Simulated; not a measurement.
**Geometry relaxation of Zr13Se18 (part 1 of 3)**

System: Zr13Se18 (defect cell, 62 atoms in the cell).
Method: DFT PBE, scalar-relativistic, plane waves, PAW, spin-polarised.

The structure derives from a Materials Project entry.

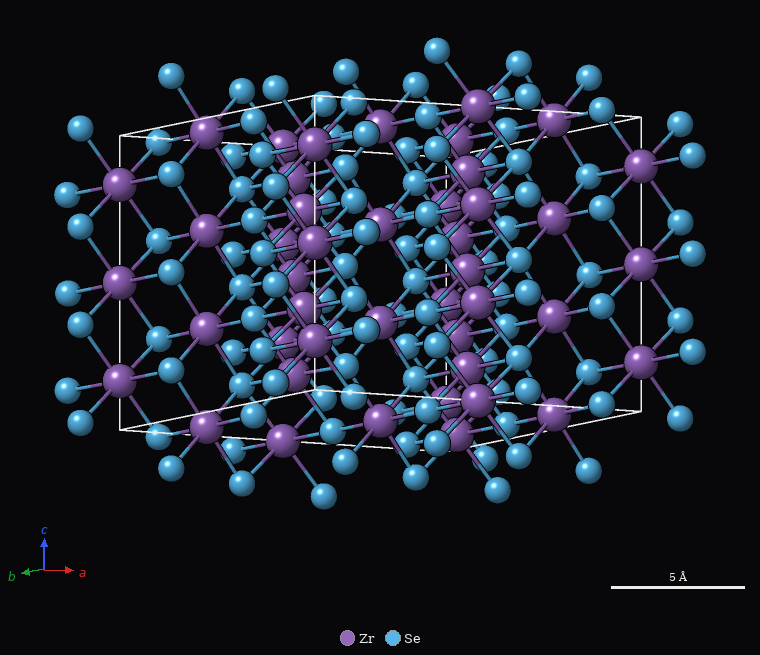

Fig. 1: The starting structure (ball-and-stick view of the cell of the calculation, seen at an oblique angle; bonded neighbours outside the cell are drawn too). An atom can appear more than once, as a periodic image.

## Input
```yaml
crystal:
  lattice:
    - [11.830491, -5.35534, 0.0]
    - [0.0, 10.71068, 0.0]
    - [0.0, 0.0, 11.29518]
  atoms:
    - { symbol: Zr, position: [0.166667, 0.333333, 0.333333] }
    - { symbol: Zr, position: [0.166667, 0.333333, 0.666667] }
    - { symbol: Zr, position: [0.5, 0.0, 0.0] }
    - { symbol: Zr, position: [0.5, 0.0, 0.333333] }
    - { symbol: Zr, position: [0.5, 0.0, 0.666667] }
    - { symbol: Zr, position: [0.833333, 0.666667, 0.0] }
    - { symbol: Zr, position: [0.833333, 0.666667, 0.333333] }
    - { symbol: Zr, position: [0.833333, 0.666667, 0.666667] }
    - { symbol: Zr, position: [0.0, 0.0, 0.166667] }
    - { symbol: Zr, position: [0.0, 0.0, 0.5] }
    - { symbol: Zr, position: [0.0, 0.0, 0.833333] }
    - { symbol: Zr, position: [0.333333, 0.666667, 0.166667] }
    - { symbol: Zr, position: [0.333333, 0.666667, 0.5] }
    - { symbol: Zr, position: [0.333333, 0.666667, 0.833333] }
    - { symbol: Zr, position: [0.666667, 0.333333, 0.166667] }
    - { symbol: Zr, position: [0.666667, 0.333333, 0.5] }
    - { symbol: Zr, position: [0.666667, 0.333333, 0.833333] }
    - { symbol: Zr, position: [0.166667, 0.833333, 0.0] }
    - { symbol: Zr, position: [0.166667, 0.833333, 0.333333] }
    - { symbol: Zr, position: [0.166667, 0.833333, 0.666667] }
    - { symbol: Zr, position: [0.5, 0.5, 0.0] }
    - { symbol: Zr, position: [0.5, 0.5, 0.333333] }
    - { symbol: Zr, position: [0.5, 0.5, 0.666667] }
    - { symbol: Zr, position: [0.833333, 0.166667, 0.0] }
    - { symbol: Zr, position: [0.833333, 0.166667, 0.333333] }
    - { symbol: Zr, position: [0.833333, 0.166667, 0.666667] }
    - { symbol: Se, position: [-0.0022851738, 0.2631582701, 0.169558628], spin: 0.5 }
    - { symbol: Se, position: [0.0, 0.264149, 0.5] }
    - { symbol: Se, position: [-0.0014936672, 0.2664300581, 0.8349274493], spin: 0.5 }
    - { symbol: Se, position: [0.333333, 0.930816, 0.166667] }
    - { symbol: Se, position: [0.333333, 0.930816, 0.5] }
    - { symbol: Se, position: [0.333333, 0.930816, 0.833333] }
    - { symbol: Se, position: [0.666667, 0.597482, 0.166667] }
    - { symbol: Se, position: [0.666667, 0.597482, 0.5] }
    - { symbol: Se, position: [0.666667, 0.597482, 0.833333] }
    - { symbol: Se, position: [0.1564277974, 0.5751721785, 0.0027228593], spin: 0.5 }
    - { symbol: Se, position: [0.161653, 0.580826, 0.333333] }
    - { symbol: Se, position: [0.161653, 0.580826, 0.666667] }
    - { symbol: Se, position: [0.494986, 0.247493, 0.0] }
    - { symbol: Se, position: [0.494986, 0.247493, 0.333333] }
    - { symbol: Se, position: [0.494986, 0.247493, 0.666667] }
    - { symbol: Se, position: [0.828319, 0.91416, 0.0] }
    - { symbol: Se, position: [0.828319, 0.91416, 0.333333] }
    - { symbol: Se, position: [0.828319, 0.91416, 0.666667] }
    - { symbol: Se, position: [0.0, 0.735851, 0.166667] }
    - { symbol: Se, position: [0.0, 0.735851, 0.5] }
    - { symbol: Se, position: [0.0, 0.735851, 0.833333] }
    - { symbol: Se, position: [0.3354731634, 0.4008532794, 0.1600148496], spin: 0.5 }
    - { symbol: Se, position: [0.333333, 0.402518, 0.5] }
    - { symbol: Se, position: [0.3334980171, 0.4014291998, 0.8349360255], spin: 0.5 }
    - { symbol: Se, position: [0.666667, 0.069184, 0.166667] }
    - { symbol: Se, position: [0.666667, 0.069184, 0.5] }
    - { symbol: Se, position: [0.666667, 0.069184, 0.833333] }
    - { symbol: Se, position: [0.1706221539, 0.0856165991, 0.0005165433], spin: 0.5 }
    - { symbol: Se, position: [0.171681, 0.08584, 0.333333] }
    - { symbol: Se, position: [0.171681, 0.08584, 0.666667] }
    - { symbol: Se, position: [0.505014, 0.752507, 0.0] }
    - { symbol: Se, position: [0.505014, 0.752507, 0.333333] }
    - { symbol: Se, position: [0.505014, 0.752507, 0.666667] }
    - { symbol: Se, position: [0.838347, 0.419174, 0.0] }
    - { symbol: Se, position: [0.838347, 0.419174, 0.333333] }
    - { symbol: Se, position: [0.838347, 0.419174, 0.666667] }
magnetization:
  spin_polarized: true
basis:
  ecutwfc: 420
  fft_grid_basis: typed
kpoints:
  mp_grid: { grid: [1, 1, 1] }
hamiltonian:
  xc: pbe
  pseudopotentials: { kind: paw }
scf:
  occupations: { method: gaussian, width: 0.05 }
output:
  forces: true
  stress: false
  eigenvalues: false
  bader: false
  write_density: false
  volumetric_format: npy
  populations: true
relax:
  adjacent_minimum: "off"
  max_steps: 30
  f_tol: 0.05
```

Machine: 8 threads of Intel Xeon (Sapphire Rapids), 32 GiB of memory available, shared host.

Command:
```bash
dft run input.yaml --threads 8 --pin off --max-ram 16384MiB --backend cpu --events-out ev --progress --plain --runs-dir out
```

## Output
```
settings of this run that can trade accuracy for cost: output.eigenvalues: false. Do not mix this run's numbers with those of runs without the same settings; the input reference describes each key
Engine: dft, x86_64-unknown-linux-gnu
Pseudopotentials: kind: paw
Pseudopotential: Zr, paw, valence charge 12, recommended cutoff 420 eV (normal), Zr.paw
Pseudopotential: Se, paw, valence charge 16, recommended cutoff 420 eV (normal), Se.paw
Functional definition: PBE
  parameter kappa = 0.804
  parameter beta = 0.06672455060314922
  exchange = pbe_x(kappa = kappa, mu = beta*pi^2/3)
  correlation = pbe_c(beta = beta)
Crystal: 62 atoms, lattice volume = 1431.242 Å³
Basis set: ecut = 420 eV, 27999 PW (Γ), exchange–correlation on 180×144×160 points (8 copies of the dense FFT grid, shifted against one another)
Bands: 535, of which v1, the nominal top of the filled ones, is band 444 counted from 1 (443 counted from 0)
Symmetry: 1 space group operations
Space group: P1 (ITA 1), of the structure as read, at distance tolerance 1.1e-4 Å
Magnetic group: BNS 1.1 (UNI 1), of the structure as read, at distance tolerance 1.1e-4 Å
k-points: 1
Non-local potential: Zr, projectors of the file, l = 0: 3, l = 1: 2, l = 2: 2, l = 3: 2
Non-local potential: Se, projectors of the file, l = 0: 2, l = 1: 2, l = 2: 3, l = 3: 1
PAW form: soft (Blöchl's): semilocal exchange-correlation on the pseudo side does not see the compensation charge
PAW one-centre angular grid: Zr, 590 points (default); XC on 64 Gauss nodes
PAW one-centre angular grid: Se, 590 points (default); XC on 64 Gauss nodes
Initial density: superposition of atomic densities (chi_scale 0.1, normalization cell, long waves kept (reshape's long-wave potential 0.26 eV rms))
Starting moments: Σ|m| = 3 μB on 6 of 62 sites
Initial wavefunctions: pseudopotential atomic-orbital guess
Functional: x = pbe(κ = 0.804, μ = 0.2195149727645171), c = pbe(β = 0.06672455060314922)
SCF iter   1: F=—  HF=-305801.286408 eV  |F-HF|=—  |Δ(HF+E_count)|=         —  Δρ=4.09e-2 (↑4.09e-2 ↓3.96e-2)  dr2=3.44e2  dr2_m=1.00e-1  M=1.184 μB ∫|m|=1.774 μB  β_m=0.30  ethr=3.10e-3  ⟨swp⟩=5.0  Hψ=3732  notcnv=0  defer=26
Mixer restart at iter 1: flushing history
preconditioner: auto → Kerker (q_TF=auto, 2.520 Å⁻¹)  [metal: Δε(μ)=0.036 eV  Ē_g=6.497 eV  σ=0.050 eV  W_gap=0.36  n_scr=384 (ndim 8)  ℏωp=17.6 eV  f_vac=0.014  D(μ)=61.49/eV (n_scr^D=516)]
spin=Collinear: Kerker preconditioning applied to the charge; magnetization (m = ρ↑ − ρ↓) channel mixes plain (no charge-response kernel on spin).
SCF iter   2: F=—  HF=-305769.806197 eV  |F-HF|=—  |Δ(HF+E_count)|=    3.15e1  Δρ=2.30e-2 (↑2.30e-2 ↓2.19e-2)  dr2=1.18e2  dr2_m=6.72e-2  M=0.682 μB ∫|m|=1.245 μB  β_m=0.45  ethr=3.10e-3  ⟨swp⟩=2.0  Hψ=1502  notcnv=0  defer=160
SCF iter   3: F=—  HF=-305751.092929 eV  |F-HF|=—  |Δ(HF+E_count)|=    1.87e1  Δρ=9.53e-3 (↑9.53e-3 ↓9.44e-3)  dr2=2.72e1  dr2_m=2.01e-2  M=0.137 μB ∫|m|=0.572 μB  β_m=0.53  ethr=3.10e-3  ⟨swp⟩=3.0  Hψ=1362  notcnv=0  defer=160
SCF iter   4: F=—  HF=-305748.185763 eV  |F-HF|=—  |Δ(HF+E_count)|=    2.91e0  Δρ=4.94e-3 (↑4.77e-3 ↓4.94e-3)  dr2=6.29e0  dr2_m=2.01e-3  M=0.013 μB ∫|m|=0.276 μB  β_m=0.67  ethr=3.06e-3  ⟨swp⟩=2.0  Hψ=1296  notcnv=0  defer=164
SCF iter   5: F=—  HF=-305748.125000 eV  |F-HF|=—  |Δ(HF+E_count)|=   6.08e-2  Δρ=2.99e-3 (↑2.99e-3 ↓2.96e-3)  dr2=1.59e0  dr2_m=1.95e-4  M=-0.018 μB ∫|m|=0.100 μB  β_m=0.79  ethr=7.08e-4  ⟨swp⟩=2.0  Hψ=1332  notcnv=0  defer=164
SCF iter   6: F=—  HF=-305747.916261 eV  |F-HF|=—  |Δ(HF+E_count)|=   2.09e-1  Δρ=1.52e-3 (↑1.52e-3 ↓1.50e-3)  dr2=4.07e-1  dr2_m=7.76e-5  M=-0.005 μB ∫|m|=0.051 μB  β_m=0.89  ethr=1.79e-4  ⟨swp⟩=2.0  Hψ=1346  notcnv=0  defer=164
SCF iter   7: F=—  HF=-305747.959558 eV  |F-HF|=—  |Δ(HF+E_count)|=         —  Δρ=8.33e-4 (↑8.05e-4 ↓8.33e-4)  dr2=1.36e-1  dr2_m=1.23e-5  M=-0.002 μB ∫|m|=0.022 μB  β_m=0.89  ethr=4.58e-5  ⟨swp⟩=2.0  Hψ=1394  notcnv=0  defer=164
preconditioner: auto → Resta (q_TF=auto, 2.520 Å⁻¹)  ε∞=6.4  [insulator: Δε(μ)=0.109 eV  Ē_g=7.546 eV  σ=0.050 eV  W_gap=0.87  n_scr=384 (ndim 8)  ℏωp=17.6 eV  f_vac=0.027  D(μ)=16.80/eV (n_scr^D=74)  ε∞_Penn≈6.4]
spin=Collinear: Resta preconditioning applied to the charge; magnetization (m = ρ↑ − ρ↓) channel mixes plain (no charge-response kernel on spin).
SCF iter   8: F=—  HF=-305747.988078 eV  |F-HF|=—  |Δ(HF+E_count)|=   2.85e-2  Δρ=4.94e-4 (↑4.83e-4 ↓4.94e-4)  dr2=7.07e-2  dr2_m=6.00e-6  M=-0.001 μB ∫|m|=0.015 μB  β_m=0.83  ethr=1.53e-5  ⟨swp⟩=2.0  Hψ=1902  notcnv=0  defer=164
SCF iter   9: F=—  HF=-305747.987954 eV  |F-HF|=—  |Δ(HF+E_count)|=   1.24e-4  Δρ=3.48e-4 (↑3.45e-4 ↓3.48e-4)  dr2=4.19e-2  dr2_m=3.06e-6  M=-0.001 μB ∫|m|=0.011 μB  β_m=0.74  ethr=7.96e-6  ⟨swp⟩=2.0  Hψ=1196  notcnv=0  defer=164
SCF iter  10: F=—  HF=-305747.989609 eV  |F-HF|=—  |Δ(HF+E_count)|=   1.65e-3  Δρ=1.80e-4 (↑1.78e-4 ↓1.80e-4)  dr2=8.75e-3  dr2_m=6.15e-7  M=-0.000 μB ∫|m|=0.008 μB  β_m=0.63  ethr=4.71e-6  ⟨swp⟩=1.0  Hψ=1151  notcnv=0  defer=164
SCF iter  11: F=—  HF=-305747.990175 eV  |F-HF|=—  |Δ(HF+E_count)|=   5.66e-4  Δρ=7.14e-5 (↑7.09e-5 ↓7.14e-5)  dr2=1.51e-3  dr2_m=1.28e-7  M=-0.000 μB ∫|m|=0.005 μB  β_m=0.58  ethr=9.86e-7  ⟨swp⟩=2.0  Hψ=1312  notcnv=0  defer=164
SCF iter  12: F=—  HF=-305747.990378 eV  |F-HF|=—  |Δ(HF+E_count)|=   2.03e-4  Δρ=4.13e-5 (↑4.09e-5 ↓4.13e-5)  dr2=3.15e-4  dr2_m=7.35e-8  M=0.000 μB ∫|m|=0.004 μB  β_m=0.64  ethr=1.70e-7  ⟨swp⟩=2.0  Hψ=1392  notcnv=0  defer=164
SCF iter  13: F=—  HF=-305747.990566 eV  |F-HF|=—  |Δ(HF+E_count)|=   1.88e-4  Δρ=2.64e-5 (↑2.64e-5 ↓2.59e-5)  dr2=1.91e-4  dr2_m=2.57e-8  M=0.000 μB ∫|m|=0.003 μB  β_m=0.57  ethr=3.54e-8  ⟨swp⟩=2.0  Hψ=1313  notcnv=0  defer=164
SCF iter  14: F=-305747.990588 eV  HF=-305747.990605 eV  |F-HF|=1.75e-5  |Δ(HF+E_count)|=   3.89e-5  Δρ=1.25e-5 (↑1.25e-5 ↓1.21e-5)  dr2=3.92e-5  dr2_m=1.16e-8  M=0.000 μB ∫|m|=0.002 μB  ethr=7.04e-9  ⟨swp⟩=2.0  Hψ=3216  notcnv=0
WARN: the starting moments were not kept: the SCF closed with an absolute magnetisation of 2.3e-3 μB, where they sum to 3 μB in size (6 sites). That is at most 0.1 of that sum. Measured as dr2_m measures the in/out step, that magnetisation stands 7.4e-8 eV from none, at or under the dr2_threshold of 6.3e-5 eV: it is no larger than a step whose dr2_m would equal this threshold. The system may hold no moment; this SCF shows only that its start led to no more than that. To try another start: raise the starting moments (crystal.atoms[].spin, magnetization.per_species, magnetization.initial_magnetization, or on a non-collinear deck that types none of these the spinor_matrix: blocks that start its atoms; where the total moment is fixed, keep their sum and leave initial_magnetization as it is; typed ones take the place of any that the run laid by itself, positive ones on a crystal's lanthanoids without a Hubbard term where scf.initial_density.shell_occupations: [] is typed) or, if the notice of its spin-set hold's release reads "site moments contracting" or "site moments show no strong build", lengthen the hold (scf.mixing.spin_hold: { on: { confirm: 4 } }). Each may lead to a state that holds a moment. A second SCF, from the converged charge density, with the starting moments and any scf.initial_density.shell_occupations laid on it anew, would have followed, and was not run: the deck does not ask for one (magnetization.retry_lost_moments is false, the default). To let it run, set magnetization.retry_lost_moments: true and run the deck again, where that key's refused combinations let it; where memory then withholds it, that run's warning says so.
SCF 1 converged in 14 iterations: F = -305747.990588 eV  dr2 = 3.92e-5
  greatest PAW one-centre occupation: 1.000 electrons in one spin orbital (limit 2), on the Se atom at site 48 (counted from 0), in its partial waves of l = 2
relax step   1: F+E_penalty+E_count = -305747.99058782 eV  Δ(F+E_penalty+E_count) = +0.000e0 eV  max|allowed force component| = 1.132e0 eV/Å  Δτ_max = 0.0000 Å  (14 SCF iters, dr2 threshold 6.25e-5 eV, accepted)
Initial density: handed on by an earlier stage of this run
Starting moments: Σ|m| = 3 μB on 6 of 62 sites; this step starts from the density that it was given
Initial wavefunctions: those handed on with the density
iter 1 solved again at ethr=6.62e-5 eV; its pass at ethr=3.10e-3 eV (dr2=5.88e-1 eV) is discarded
SCF iter   1: F=—  HF=-305748.392140 eV  |F-HF|=—  |Δ(HF+E_count)|=         —  Δρ=6.05e-3 (↑6.05e-3 ↓4.06e-3)  dr2=6.01e-1  dr2_m=2.55e-1  M=0.000 μB ∫|m|=0.118 μB  β_m=0.30  ethr=6.62e-5  ⟨swp⟩=1.0  Hψ=3069  notcnv=0  defer=164
preconditioner: auto → Resta (q_TF=auto, 2.520 Å⁻¹)  ε∞=6.4  [insulator: Δε(μ)=0.147 eV  Ē_g=7.549 eV  σ=0.050 eV  W_gap=0.96  n_scr=384 (ndim 8)  ℏωp=17.6 eV  f_vac=0.037  D(μ)=6.23/eV (n_scr^D=20)  ε∞_Penn≈6.4]
spin=Collinear: Resta preconditioning applied to the charge; magnetization (m = ρ↑ − ρ↓) channel mixes plain (no charge-response kernel on spin).
SCF iter   2: F=—  HF=-305748.384541 eV  |F-HF|=—  |Δ(HF+E_count)|=   7.60e-3  Δρ=4.24e-3 (↑4.24e-3 ↓2.89e-3)  dr2=2.37e-1  dr2_m=1.29e-1  M=0.000 μB ∫|m|=0.092 μB  β_m=0.58  ethr=6.62e-5  ⟨swp⟩=2.0  Hψ=1230  notcnv=0  defer=164
SCF iter   3: F=—  HF=-305748.429250 eV  |F-HF|=—  |Δ(HF+E_count)|=   4.47e-2  Δρ=1.51e-3 (↑1.51e-3 ↓1.37e-3)  dr2=6.03e-1  dr2_m=9.33e-3  M=0.000 μB ∫|m|=0.039 μB  β_m=0.50  ethr=2.67e-5  ⟨swp⟩=2.0  Hψ=1784  notcnv=0  defer=164
SCF iter   4: F=—  HF=-305748.406858 eV  |F-HF|=—  |Δ(HF+E_count)|=   2.24e-2  Δρ=3.82e-4 (↑3.22e-4 ↓3.82e-4)  dr2=2.38e-2  dr2_m=3.65e-4  M=0.000 μB ∫|m|=0.021 μB  β_m=0.49  ethr=2.67e-5  ⟨swp⟩=2.0  Hψ=1257  notcnv=0  defer=164
SCF iter   5: F=—  HF=-305748.406655 eV  |F-HF|=—  |Δ(HF+E_count)|=   2.02e-4  Δρ=2.07e-4 (↑1.71e-4 ↓2.07e-4)  dr2=3.02e-3  dr2_m=5.71e-5  M=0.000 μB ∫|m|=0.015 μB  β_m=0.70  ethr=2.68e-6  ⟨swp⟩=2.0  Hψ=1072  notcnv=0  defer=164
SCF iter   6: F=—  HF=-305748.407366 eV  |F-HF|=—  |Δ(HF+E_count)|=   7.11e-4  Δρ=1.30e-4 (↑1.28e-4 ↓1.30e-4)  dr2=6.27e-3  dr2_m=2.21e-6  M=-0.000 μB ∫|m|=0.008 μB  β_m=0.70  ethr=3.41e-7  ⟨swp⟩=2.0  Hψ=1343  notcnv=0  defer=164
SCF iter   7: F=—  HF=-305748.407081 eV  |F-HF|=—  |Δ(HF+E_count)|=   2.85e-4  Δρ=4.50e-5 (↑4.50e-5 ↓4.45e-5)  dr2=5.87e-4  dr2_m=4.26e-7  M=-0.000 μB ∫|m|=0.006 μB  β_m=0.68  ethr=3.41e-7  ⟨swp⟩=2.0  Hψ=1168  notcnv=0  defer=164
SCF iter   8: F=—  HF=-305748.407082 eV  |F-HF|=—  |Δ(HF+E_count)|=   6.72e-7  Δρ=2.77e-5 (↑2.67e-5 ↓2.77e-5)  dr2=2.19e-4  dr2_m=3.23e-7  M=-0.000 μB ∫|m|=0.005 μB  β_m=0.70  ethr=6.62e-8  ⟨swp⟩=2.0  Hψ=1138  notcnv=0  defer=164
SCF iter   9: F=-305748.407076 eV  HF=-305748.407101 eV  |F-HF|=2.49e-5  |Δ(HF+E_count)|=   1.90e-5  Δρ=1.54e-5 (↑1.54e-5 ↓1.53e-5)  dr2=5.43e-5  dr2_m=3.92e-8  M=-0.000 μB ∫|m|=0.004 μB  ethr=9.02e-9  ⟨swp⟩=2.0  Hψ=3140  notcnv=0
the starting moments were not kept: the SCF closed with an absolute magnetisation of 3.9e-3 μB, where they sum to 3 μB in size (6 sites). That is at most 0.1 of that sum. Measured as dr2_m measures the in/out step, that magnetisation stands 1.8e-7 eV from none, at or under the dr2_threshold of 8.0e-5 eV: it is no larger than a step whose dr2_m would equal this threshold.
SCF 2 converged in 9 iterations: F = -305748.407076 eV  dr2 = 5.43e-5
relax step   2: F+E_penalty+E_count = -305748.40707613 eV  Δ(F+E_penalty+E_count) = -4.165e-1 eV  max|allowed force component| = 2.907e-1 eV/Å  Δτ_max = 0.1948 Å  (9 SCF iters, dr2 threshold 8.01e-5 eV, accepted)
[... from here on the SCF iterations and repeated set-up lines of each step are left out, up to the last step ...]
SCF 3 converged in 12 iterations: F = -305748.587671 eV  dr2 = 3.39e-6
relax step   3: F+E_penalty+E_count = -305748.58767135 eV  Δ(F+E_penalty+E_count) = -1.806e-1 eV  max|allowed force component| = 1.909e-1 eV/Å  Δτ_max = 0.2000 Å  (12 SCF iters, dr2 threshold 5.28e-6 eV, accepted)
SCF 4 converged in 14 iterations: F = -305748.655649 eV  dr2 = 7.88e-8
relax step   4: F+E_penalty+E_count = -305748.65564894 eV  Δ(F+E_penalty+E_count) = -6.798e-2 eV  max|allowed force component| = 1.253e-1 eV/Å  Δτ_max = 0.0877 Å  (14 SCF iters, accepted)
SCF 5 converged in 10 iterations: F = -305748.672909 eV  dr2 = 3.87e-6
relax step   5: F+E_penalty+E_count = -305748.67290902 eV  Δ(F+E_penalty+E_count) = -1.726e-2 eV  max|allowed force component| = 1.668e-1 eV/Å  Δτ_max = 0.0690 Å  (10 SCF iters, dr2 threshold 6.77e-6 eV, accepted)
SCF 6 converged in 11 iterations: F = -305748.714830 eV  dr2 = 2.38e-6
relax step   6: F+E_penalty+E_count = -305748.71482994 eV  Δ(F+E_penalty+E_count) = -4.192e-2 eV  max|allowed force component| = 2.386e-1 eV/Å  Δτ_max = 0.1122 Å  (11 SCF iters, dr2 threshold 1.20e-5 eV, accepted)
SCF 7 converged in 8 iterations: F = -305748.768884 eV  dr2 = 3.99e-5
relax step   7: F+E_penalty+E_count = -305748.76888422 eV  Δ(F+E_penalty+E_count) = -5.405e-2 eV  max|allowed force component| = 3.500e-1 eV/Å  Δτ_max = 0.0801 Å  (8 SCF iters, dr2 threshold 5.69e-5 eV, accepted)
SCF 8 converged in 8 iterations: F = -305748.824466 eV  dr2 = 3.76e-5
relax step   8: F+E_penalty+E_count = -305748.82446582 eV  Δ(F+E_penalty+E_count) = -5.558e-2 eV  max|allowed force component| = 2.729e-1 eV/Å  Δτ_max = 0.0926 Å  (8 SCF iters, dr2 threshold 1.00e-4 eV, accepted)
SCF 9 converged in 10 iterations: F = -305748.830017 eV  dr2 = 4.23e-5
relax step   9: F+E_penalty+E_count = -305748.83001654 eV  Δ(F+E_penalty+E_count) = -5.551e-3 eV  max|allowed force component| = 3.374e-1 eV/Å  Δτ_max = 0.2000 Å  (10 SCF iters, dr2 threshold 4.52e-5 eV, accepted)
SCF 10 converged in 9 iterations: F = -305748.979092 eV  dr2 = 1.55e-5
relax step  10: F+E_penalty+E_count = -305748.97909215 eV  Δ(F+E_penalty+E_count) = -1.491e-1 eV  max|allowed force component| = 1.763e-1 eV/Å  Δτ_max = 0.1189 Å  (9 SCF iters, dr2 threshold 6.92e-5 eV, accepted)
SCF 11 converged in 9 iterations: F = -305749.001772 eV  dr2 = 6.63e-6
```

Time and hardware: the run behind this (62 atoms in its input) took 8.6 min (wall time) on 8 threads of Intel Xeon Platinum 8488C (Sapphire Rapids). The machine was shared, and the program was a development build.
